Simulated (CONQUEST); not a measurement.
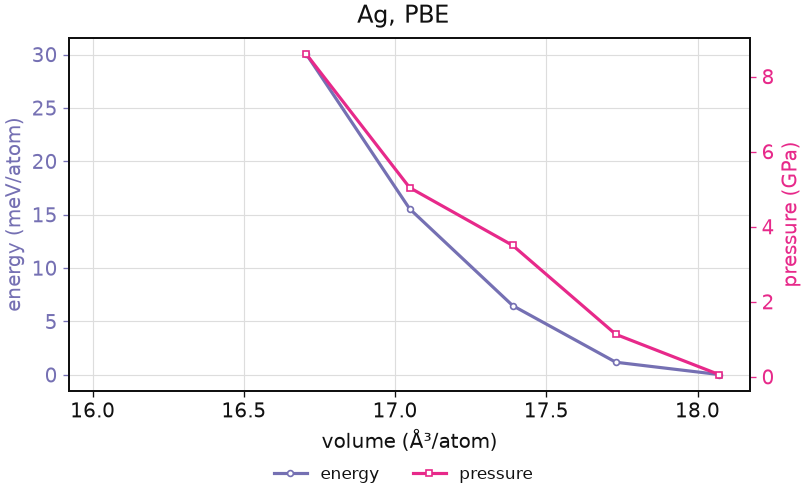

The plot gives the computed energy and pressure against volume for Ag, space group Fm-3m (No. 225).

Cell as given: a = 2.889 Å, b = 2.889 Å, c = 4.085 Å, α = 90.00°, β = 90.00°, γ = 90.00°; 2 atoms.

How it was computed, with CONQUEST 1.3: DFT in numerical atomic orbitals with pseudopotentials, no spin polarisation; energies at scaled volumes of the given cell, shape and fractions fixed, counted from the fit's minimum, third-order Birch-Murnaghan fit. Level: PBE.

k mesh 9×9×7; occupations Fermi–Dirac; smearing width 0.05 eV; potentials PseudoDojo NC PBE; program settings basis DZP, grid points 32,32,40.

The points at volume 16.03 Å³/atom and 16.37 Å³/atom are left out of the plot. What values does the calculation give there?

```csv
volume (Å³/atom),energy (meV/atom),pressure (GPa)
16.03,76.78,14.17
16.37,50.65,10.82
```

Note: the fit and the printed pressures don't fully agree, or the minimum lies near the end of the range.

Time and hardware: the PBE equation of state behind this took 4.9 min of wall time on one thread of Intel Xeon 6975P-C (Granite Rapids). The host was shared with other jobs.
